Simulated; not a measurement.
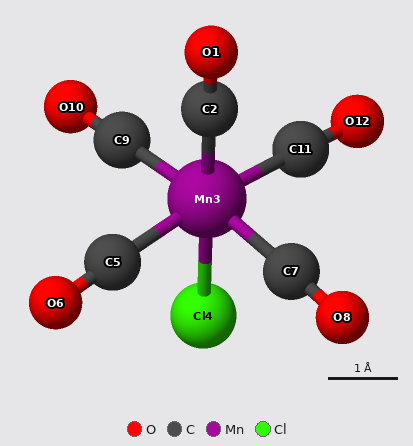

**Figure 1.** The input geometry (ball-and-stick view, seen at a tilt; atoms are numbered from 1 in the order of the input). Sticks mark near contacts.

# Molecular dynamics, with input and output: C5ClMnO5

System: C5ClMnO5.
Method: RKS r2SCAN/6-31G*.

The geometry comes from this level: PBE0-D4/def2-TZVP. Figures and captions count atoms from 1; the log counts them from 0 in places.

## Input
```yaml
crystal:
  periodic: [false, false, false]
  atoms:
    - {symbol: O, position_ang: [0.636000, -0.569227, 2.753878]}
    - {symbol: C, position_ang: [0.385005, -0.344606, 1.667033]}
    - {symbol: Mn, position_ang: [-0.013355, 0.011927, -0.057718]}
    - {symbol: Cl, position_ang: [-0.532773, 0.476841, -2.306188]}
    - {symbol: C, position_ang: [-1.108001, 1.465661, 0.343327]}
    - {symbol: O, position_ang: [-1.777779, 2.351617, 0.548977]}
    - {symbol: C, position_ang: [-1.513133, -1.093470, -0.092298]}
    - {symbol: O, position_ang: [-2.427697, -1.753819, -0.149937]}
    - {symbol: C, position_ang: [1.422231, 1.174735, -0.301362]}
    - {symbol: O, position_ang: [2.281100, 1.884899, -0.485278]}
    - {symbol: C, position_ang: [1.017123, -1.384283, -0.736756]}
    - {symbol: O, position_ang: [1.631278, -2.220274, -1.183685]}
basis:
  gaussian: {orbitals: "6-31G*"}
hamiltonian: {xc: {name: r2SCAN}}
md: {timestep: 1 fs, n_steps: 30, ensemble: nve, temperature: 1500, initial_velocities: maxwell_boltzmann, seed: 917}
```

Hardware: 4 CPU threads, shared host.

Command:
```bash
dft run in.yaml --threads 4 --pin off --events-out ev --progress --plain --max-ram 46080MiB --backend cuda --devices 0, --max-vram 37GiB
```

## Output
```
Functional definition: r2SCAN
  name "r2SCAN"
  cite "Furness, Kaplan, Ning, Perdew & Sun, J. Phys. Chem. Lett. 11, 8208 (2020) doi:10.1021/acs.jpclett.0c02405"
  cite "Furness, Kaplan, Ning, Perdew & Sun, J. Phys. Chem. Lett. 11, 9248 (2020) doi:10.1021/acs.jpclett.0c03077"
  parent r2scan
  parameter k0 = 0.174
  parameter k1 = 0.065
  parameter a1 = 4.9479
  exchange = r2scan_x(k0 = k0, k1 = k1, a1 = a1)
  correlation = r2scan_c
2061 factors; their error is unknown
mean field evaluation 1: about -59247.1829 eV, gradient 6.3e1 eV
mean field evaluation 2: about -59178.1944 eV, gradient 2.1e2 eV
mean field evaluation 4: about -59248.7337 eV, gradient 6.4e1 eV
mean field evaluation 8: about -59249.8206 eV, gradient 5.7e1 eV
mean field -59253.66026048 eV, -2177.5318509992 hartree, gradient 9.0e-6 eV, S^2 0.000000; 0 other end points of the search recorded, 0 dependent functions left out
the calculation of the forces begins
reference -59253.66028480 eV, -2177.5318518931 hartree; 56, 56 occupied and 149, 149 virtual orbitals, 2061 factors
md step     0: t =     0.00 fs  T =  1500.0 K  F+E_penalty+E_count = -59253.66026048 eV  E_kin = 1.938900 eV  conserved = -59251.72136050 eV  (52 SCF iters)
these checks for a lower state are left out or cut short: starts, cluster_reference, orbital_swaps, neighbouring_geometries, increment
2061 factors; their error is unknown
mean field evaluation 16: about -59253.6882 eV, gradient 3.9e0 eV
mean field -59253.63708519 eV, -2177.5309993231 hartree, gradient 1.4e-5 eV, S^2 0.000000; 0 other end points of the search recorded, 0 dependent functions left out
the calculation of the forces begins
reference -59253.63710951 eV, -2177.5310002167 hartree; 56, 56 occupied and 149, 149 virtual orbitals, 2061 factors
md step     1: t =     1.00 fs  T =  1482.3 K  F+E_penalty+E_count = -59253.63708519 eV  E_kin = 1.916045 eV  conserved = -59251.72104012 eV  (39 SCF iters)
[... from here on the SCF iterations and repeated set-up lines of each step are left out, up to the last step ...]
md step     2: t =     2.00 fs  T =  1425.4 K  F+E_penalty+E_count = -59253.56170801 eV  E_kin = 1.842461 eV  conserved = -59251.71924717 eV  (38 SCF iters)
md step     3: t =     3.00 fs  T =  1348.5 K  F+E_penalty+E_count = -59253.46086246 eV  E_kin = 1.743084 eV  conserved = -59251.71777848 eV  (39 SCF iters)
md step     4: t =     4.00 fs  T =  1268.8 K  F+E_penalty+E_count = -59253.35744798 eV  E_kin = 1.640062 eV  conserved = -59251.71738621 eV  (39 SCF iters)
md step     5: t =     5.00 fs  T =  1192.6 K  F+E_penalty+E_count = -59253.25887227 eV  E_kin = 1.541502 eV  conserved = -59251.71737008 eV  (39 SCF iters)
md step     6: t =     6.00 fs  T =  1120.7 K  F+E_penalty+E_count = -59253.16571187 eV  E_kin = 1.448575 eV  conserved = -59251.71713651 eV  (39 SCF iters)
md step     7: t =     7.00 fs  T =  1054.4 K  F+E_penalty+E_count = -59253.08000191 eV  E_kin = 1.362927 eV  conserved = -59251.71707512 eV  (39 SCF iters)
md step     8: t =     8.00 fs  T =   992.5 K  F+E_penalty+E_count = -59253.00065180 eV  E_kin = 1.282875 eV  conserved = -59251.71777635 eV  (39 SCF iters)
md step     9: t =     9.00 fs  T =   926.2 K  F+E_penalty+E_count = -59252.91613858 eV  E_kin = 1.197182 eV  conserved = -59251.71895659 eV  (39 SCF iters)
md step    10: t =    10.00 fs  T =   843.8 K  F+E_penalty+E_count = -59252.80996977 eV  E_kin = 1.090749 eV  conserved = -59251.71922111 eV  (39 SCF iters)
md step    11: t =    11.00 fs  T =   745.7 K  F+E_penalty+E_count = -59252.68123852 eV  E_kin = 0.963928 eV  conserved = -59251.71731074 eV  (39 SCF iters)
md step    12: t =    12.00 fs  T =   655.6 K  F+E_penalty+E_count = -59252.56142477 eV  E_kin = 0.847419 eV  conserved = -59251.71400572 eV  (40 SCF iters)
md step    13: t =    13.00 fs  T =   609.9 K  F+E_penalty+E_count = -59252.50070923 eV  E_kin = 0.788414 eV  conserved = -59251.71229483 eV  (39 SCF iters)
md step    14: t =    14.00 fs  T =   626.6 K  F+E_penalty+E_count = -59252.52416876 eV  E_kin = 0.809889 eV  conserved = -59251.71427997 eV  (39 SCF iters)
md step    15: t =    15.00 fs  T =   683.7 K  F+E_penalty+E_count = -59252.60211979 eV  E_kin = 0.883698 eV  conserved = -59251.71842177 eV  (38 SCF iters)
md step    16: t =    16.00 fs  T =   735.9 K  F+E_penalty+E_count = -59252.67238433 eV  E_kin = 0.951211 eV  conserved = -59251.72117327 eV  (40 SCF iters)
md step    17: t =    17.00 fs  T =   751.4 K  F+E_penalty+E_count = -59252.69196928 eV  E_kin = 0.971305 eV  conserved = -59251.72066473 eV  (40 SCF iters)
md step    18: t =    18.00 fs  T =   733.5 K  F+E_penalty+E_count = -59252.66605314 eV  E_kin = 0.948151 eV  conserved = -59251.71790217 eV  (39 SCF iters)
md step    19: t =    19.00 fs  T =   711.4 K  F+E_penalty+E_count = -59252.63472551 eV  E_kin = 0.919507 eV  conserved = -59251.71521868 eV  (40 SCF iters)
md step    20: t =    20.00 fs  T =   715.2 K  F+E_penalty+E_count = -59252.63870461 eV  E_kin = 0.924510 eV  conserved = -59251.71419506 eV  (40 SCF iters)
md step    21: t =    21.00 fs  T =   757.9 K  F+E_penalty+E_count = -59252.69458659 eV  E_kin = 0.979664 eV  conserved = -59251.71492214 eV  (40 SCF iters)
md step    22: t =    22.00 fs  T =   831.7 K  F+E_penalty+E_count = -59252.79170677 eV  E_kin = 1.075016 eV  conserved = -59251.71669101 eV  (40 SCF iters)
md step    23: t =    23.00 fs  T =   915.2 K  F+E_penalty+E_count = -59252.90186849 eV  E_kin = 1.183022 eV  conserved = -59251.71884612 eV  (39 SCF iters)
md step    24: t =    24.00 fs  T =   982.1 K  F+E_penalty+E_count = -59252.99018854 eV  E_kin = 1.269432 eV  conserved = -59251.72075702 eV  (39 SCF iters)
md step    25: t =    25.00 fs  T =  1009.5 K  F+E_penalty+E_count = -59253.02633217 eV  E_kin = 1.304873 eV  conserved = -59251.72145875 eV  (40 SCF iters)
md step    26: t =    26.00 fs  T =   990.0 K  F+E_penalty+E_count = -59252.99972198 eV  E_kin = 1.279665 eV  conserved = -59251.72005659 eV  (44 SCF iters)
md step    27: t =    27.00 fs  T =   940.4 K  F+E_penalty+E_count = -59252.93235523 eV  E_kin = 1.215540 eV  conserved = -59251.71681485 eV  (40 SCF iters)
md step    28: t =    28.00 fs  T =   896.7 K  F+E_penalty+E_count = -59252.87291443 eV  E_kin = 1.159025 eV  conserved = -59251.71388950 eV  (40 SCF iters)
md step    29: t =    29.00 fs  T =   890.0 K  F+E_penalty+E_count = -59252.86420439 eV  E_kin = 1.150408 eV  conserved = -59251.71379651 eV  (40 SCF iters)
these checks for a lower state are left out or cut short: starts, cluster_reference, orbital_swaps, neighbouring_geometries, increment
2061 factors; their error is unknown
mean field evaluation 256: about -59252.9068 eV, gradient 1.1e-5 eV
mean field -59252.90681658 eV, -2177.5041624466 hartree, gradient 1.1e-5 eV, S^2 0.000000; 0 other end points of the search recorded, 0 dependent functions left out
the calculation of the forces begins
reference -59252.90684047 eV, -2177.5041633246 hartree; 56, 56 occupied and 149, 149 virtual orbitals, 2061 factors
2061 factors; their error is unknown
mean field -59252.90681658 eV, -2177.5041624466 hartree, gradient 1.1e-5 eV, S^2 0.000000; 1 other end points of the search recorded, 0 dependent functions left out
the calculation of the forces begins
reference -59252.90684047 eV, -2177.5041633246 hartree; 56, 56 occupied and 149, 149 virtual orbitals, 2061 factors
md step    30: t =    30.00 fs  T =   920.7 K  F+E_penalty+E_count = -59252.90681658 eV  E_kin = 1.190035 eV  conserved = -59251.71678134 eV  (26 SCF iters)
```

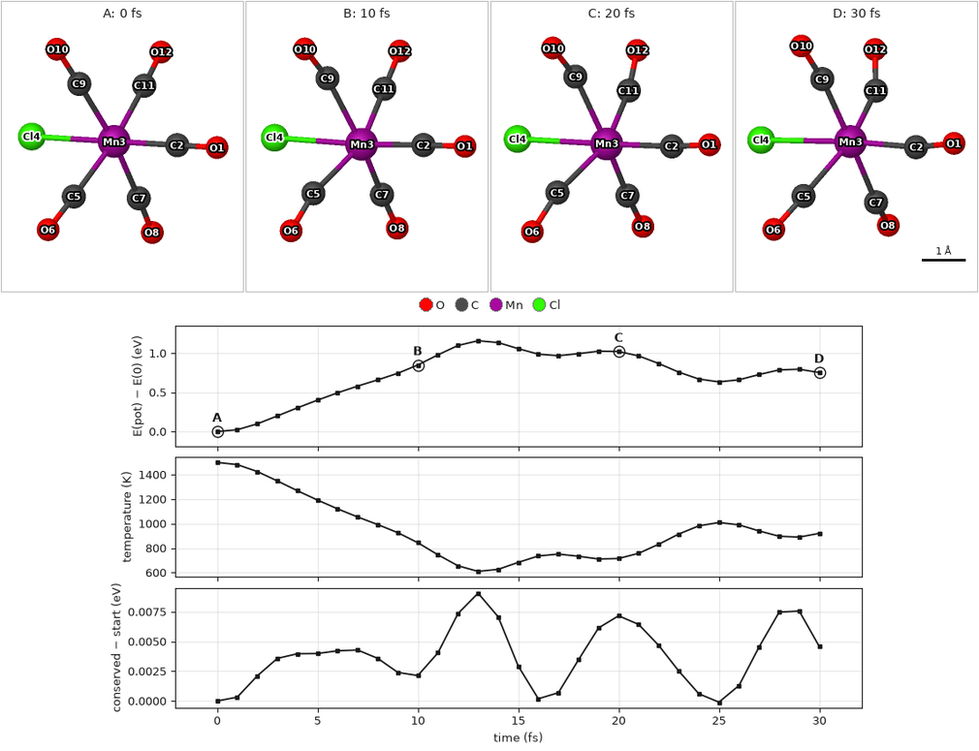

**Figure 2.** Frames of the molecular dynamics (ball-and-stick, seen at a tilt) above the curves, on which the letters mark them. The trajectory kept here has 31 frames over 30 fs. The temperature starts at 1500 K, ranges from 610 to 1500 K and averages 842 K over the second half. The potential energy ends 0.753 eV above its first value. The conserved quantity stays within 0.0092 eV. After an unweighted best fit of the last frame on the first, the root-mean-square displacement is 0.23 Å, and O12 has moved furthest (0.43 Å).

```
Total energy: -59252.90684047 eV, -2177.5041633246 hartree
Atom 0 at     0.772365    -0.459149     2.934131 Å, force    -1.310105     0.081425    -2.544132 eV/Å
Atom 1 at     0.362847    -0.347625     1.830991 Å, force     1.487433     0.407018     0.962632 eV/Å
Atom 2 at    -0.004287    -0.003692     0.021590 Å, force    -2.037895    -0.366075     1.328717 eV/Å
Atom 3 at    -0.640724     0.478895    -2.406098 Å, force     0.320250    -0.165578     1.095349 eV/Å
Atom 4 at    -1.102652     1.555278     0.271313 Å, force     3.062902    -3.194997    -0.296983 eV/Å
Atom 5 at    -1.829053     2.403131     0.288956 Å, force    -2.378365     2.811549     0.181044 eV/Å
Atom 6 at    -1.592760    -1.092689     0.047629 Å, force     2.724952     2.040065    -0.295068 eV/Å
Atom 7 at    -2.321519    -1.897499    -0.241976 Å, force    -2.177849    -1.828369    -0.212948 eV/Å
Atom 8 at     1.555588     0.977676    -0.204344 Å, force    -2.704776    -1.273846     0.393595 eV/Å
Atom 9 at     2.406917     1.710008    -0.308550 Å, force     2.179881     1.421479    -0.313245 eV/Å
Atom 10 at     0.861303    -1.412955    -0.765507 Å, force     0.385429     1.481385     0.293205 eV/Å
Atom 11 at     1.611507    -1.910348    -1.464884 Å, force     0.448143    -1.414056    -0.592166 eV/Å
Dipole moment:     0.023480    -0.178675     0.804680 e Å
```

## Trajectory as extended XYZ (Å, eV, eV/Å), 8 of the 31 frames kept, from step=0 to step=30
```
12
Properties=species:S:1:pos:R:3:forces:R:3 step=0 time_fs=0.0 energy=-59253.66026 temperature=1500.0
O     0.6360   -0.5692    2.7539    0.4892  -0.4378   2.1182
C     0.3850   -0.3446    1.6670   -0.5528   0.4947  -2.3936
Mn   -0.0134    0.0119   -0.0577    0.0806  -0.0722   0.3490
Cl   -0.5328    0.4768   -2.3062   -0.0741   0.0664  -0.3211
C    -1.1080    1.4657    0.3433    1.4313  -1.8872  -0.3747
O    -1.7778    2.3516    0.5490   -1.3176   1.7410   0.3860
C    -1.5131   -1.0935   -0.0923    1.9493   1.3849   0.1825
O    -2.4277   -1.7538   -0.1499   -1.7977  -1.2914  -0.1303
C     1.4222    1.1747   -0.3014   -1.8035  -1.5151   0.4496
O     2.2811    1.8849   -0.4853    1.6804   1.3962  -0.3780
C     1.0171   -1.3843   -0.7368   -1.2855   1.7566   1.0062
O     1.6313   -2.2203   -1.1837    1.2005  -1.6360  -0.8938
12
Properties=species:S:1:pos:R:3:forces:R:3 step=4 time_fs=4.0 energy=-59253.35745 temperature=1268.8
O     0.6560   -0.5571    2.7880    0.9422  -0.6857   3.6284
C     0.4020   -0.3416    1.7155   -1.3669   0.6914  -4.2300
Mn   -0.0421   -0.0090   -0.0314    2.4977   1.1434  -1.1381
Cl   -0.5484    0.4778   -2.3248    0.0014   0.0063  -0.0299
C    -1.0638    1.4842    0.2860   -2.4887   1.9555   1.4042
O    -1.8066    2.3664    0.5296    2.1395  -2.1461  -0.8965
C    -1.4534   -1.0629   -0.1138   -3.5080  -2.1992   0.6807
O    -2.4011   -1.7601   -0.1530    2.1475   1.4740  -0.1479
C     1.4585    1.0956   -0.3320    0.9967   1.8762   0.5064
O     2.3043    1.8881   -0.4502   -1.3499  -1.6270  -0.0677
C     0.9867   -1.3567   -0.7674   -1.1915   0.9199   1.3041
O     1.6284   -2.1745   -1.2107    1.1801  -1.4087  -1.0136
12
Properties=species:S:1:pos:R:3:forces:R:3 step=9 time_fs=9.0 energy=-59252.91614 temperature=926.2
O     0.6898   -0.5481    2.8633   -0.8024   0.7988  -3.7579
C     0.4038   -0.3299    1.7222    0.1387  -0.9499   3.1319
Mn   -0.0678   -0.0302   -0.0034    4.3498   2.6856  -2.4803
Cl   -0.5680    0.4790   -2.3480    0.0457  -0.0347   0.2938
C    -1.0486    1.5357    0.2384   -1.5740   0.0228   1.4664
O    -1.8172    2.3608    0.4944    0.9973  -0.3822  -0.6690
C    -1.4350   -1.0590   -0.1276   -1.9219  -0.7183   1.3344
O    -2.3453   -1.7528   -0.1594   -0.7280  -0.7399  -0.4549
C     1.5184    1.0289   -0.3596    0.3511   2.2929   1.1652
O     2.3174    1.8713   -0.4081   -1.0452  -1.8290  -0.4044
C     0.9348   -1.3152   -0.7869    1.6668  -2.9745  -0.2760
O     1.6354   -2.1299   -1.2548   -1.4778   1.8284   0.6505
12
Properties=species:S:1:pos:R:3:forces:R:3 step=13 time_fs=13.0 energy=-59252.50071 temperature=609.9
O     0.7105   -0.5341    2.8927   -0.7809   0.6639  -3.2712
C     0.4043   -0.3314    1.7591    0.0375  -0.7764   2.1832
Mn   -0.0752   -0.0392    0.0116    4.3635   2.8781  -2.5263
Cl   -0.5834    0.4798   -2.3653    0.0894  -0.0641   0.4829
C    -1.0578    1.5773    0.2207    2.5522  -4.4257   0.2814
O    -1.8157    2.3523    0.4593   -2.9451   3.7706   0.5312
C    -1.4476   -1.0661   -0.1200    2.7731   3.0471   1.6824
O    -2.3075   -1.7542   -0.1692   -5.3716  -4.4382  -0.7476
C     1.5700    1.0055   -0.3658   -3.2641  -1.2404   1.4874
O     2.3179    1.8401   -0.3785    2.3518   1.7173  -0.6066
C     0.9114   -1.3171   -0.8028    0.4830  -1.4192   0.7279
O     1.6292   -2.0795   -1.2857   -0.2888   0.2870  -0.2248
12
Properties=species:S:1:pos:R:3:forces:R:3 step=17 time_fs=17.0 energy=-59252.69197 temperature=751.4
O     0.7248   -0.5145    2.8945    0.5650  -0.2832   1.9231
C     0.4041   -0.3418    1.8188   -1.2199   0.3474  -3.4274
Mn   -0.0703   -0.0402    0.0197    4.0427   2.7416  -2.0058
Cl   -0.5984    0.4803   -2.3805    0.1778  -0.0844   0.6684
C    -1.0436    1.5720    0.2095   -0.5999  -1.0567   1.2350
O    -1.8357    2.3728    0.4271    0.3092   0.3855  -0.4547
C    -1.4378   -1.0447   -0.0919   -2.4584  -1.2831   1.0960
O    -2.3118   -1.7908   -0.1856   -0.3041  -0.2742  -0.3073
C     1.5854    0.9722   -0.3534   -2.0925   0.0834   1.4412
O     2.3369    1.8212   -0.3544    1.2558   0.4769  -0.5778
C     0.8932   -1.3363   -0.8088   -1.3705   0.8304   2.0609
O     1.6211   -2.0270   -1.3193    1.6948  -1.8836  -1.6517
12
Properties=species:S:1:pos:R:3:forces:R:3 step=21 time_fs=21.0 energy=-59252.69459 temperature=757.9
O     0.7433   -0.4967    2.9102    0.4034  -0.2861   1.6881
C     0.3900   -0.3488    1.8410   -0.7917   0.5235  -3.2982
Mn   -0.0544   -0.0336    0.0222    2.4570   1.9993  -1.0841
Cl   -0.6126    0.4805   -2.3928    0.2379  -0.1137   0.8506
C    -1.0358    1.5522    0.2131   -3.3090   2.2937   1.5519
O    -1.8536    2.3980    0.3912    3.1695  -2.7450  -0.9514
C    -1.4547   -1.0364   -0.0501   -4.4085  -3.4536   0.0430
O    -2.3221   -1.8321   -0.2048    2.2859   2.2413   0.4000
C     1.5756    0.9415   -0.3226    0.7774   3.1587   1.1997
O     2.3669    1.8056   -0.3360   -1.4968  -2.5492  -0.4607
C     0.8625   -1.3496   -0.7922    0.9468  -0.7281   0.2716
O     1.6256   -1.9891   -1.3663   -0.2720  -0.3408  -0.2105
12
Properties=species:S:1:pos:R:3:forces:R:3 step=26 time_fs=26.0 energy=-59252.99972 temperature=990.0
O     0.7679   -0.4772    2.9422   -1.6682   0.2993  -3.7928
C     0.3638   -0.3495    1.8235    1.6782   0.1116   2.1902
Mn   -0.0260   -0.0180    0.0215   -0.6035   0.4463   0.2980
Cl   -0.6290    0.4800   -2.4029    0.2742  -0.1475   1.0123
C    -1.0753    1.5595    0.2424    0.7167  -1.0454   0.2196
O    -1.8402    2.3991    0.3353   -0.3431   0.6310  -0.0298
C    -1.5399   -1.0755    0.0037    1.9292   1.7251   0.1286
O    -2.3128   -1.8613   -0.2246   -2.1634  -1.8107  -0.2547
C     1.5711    0.9527   -0.2631   -0.9900   0.8893   0.7415
O     2.3886    1.7569   -0.3188    0.2403  -0.5226  -0.2926
C     0.8433   -1.3787   -0.7688    2.5952  -0.8729  -1.3265
O     1.6263   -1.9463   -1.4263   -1.6656   0.2966   1.1062
12
Properties=species:S:1:pos:R:3:forces:R:3 step=30 time_fs=30.0 energy=-59252.90682 temperature=920.7
O     0.7724   -0.4591    2.9341   -1.3101   0.0814  -2.5441
C     0.3628   -0.3476    1.8310    1.4874   0.4070   0.9626
Mn   -0.0043   -0.0037    0.0216   -2.0379  -0.3661   1.3287
Cl   -0.6407    0.4789   -2.4061    0.3202  -0.1656   1.0953
C    -1.1027    1.5553    0.2713    3.0629  -3.1950  -0.2970
O    -1.8291    2.4031    0.2890   -2.3784   2.8115   0.1810
C    -1.5928   -1.0927    0.0476    2.7250   2.0401  -0.2951
O    -2.3215   -1.8975   -0.2420   -2.1778  -1.8284  -0.2129
C     1.5556    0.9777   -0.2043   -2.7048  -1.2738   0.3936
O     2.4069    1.7100   -0.3085    2.1799   1.4215  -0.3132
C     0.8613   -1.4130   -0.7655    0.3854   1.4814   0.2932
O     1.6115   -1.9103   -1.4649    0.4481  -1.4141  -0.5922
```

## Key numbers

```csv
quantity,value
outcome,finished
mean temperature over the second half,842 K
trajectory,"30 steps, 30 fs"
ensemble,nve
temperature in the input,1500 K
time step,1 fs
potential energy (last step),−59252.9068 eV
SCF solution under orbital rotations (last step),stable
largest force (length of the vector) (last step),4.436 eV/Å
dipole moment (last step),3.96 D
wall time,100 s (CPU time 98 s)
peak memory,0.89 GiB
```

So short a trajectory is not equilibrated.

Hardware used: one NVIDIA H100 GPU, with 4 threads of AMD EPYC 7R13. The machine and GPU were shared, and the program was a development build.
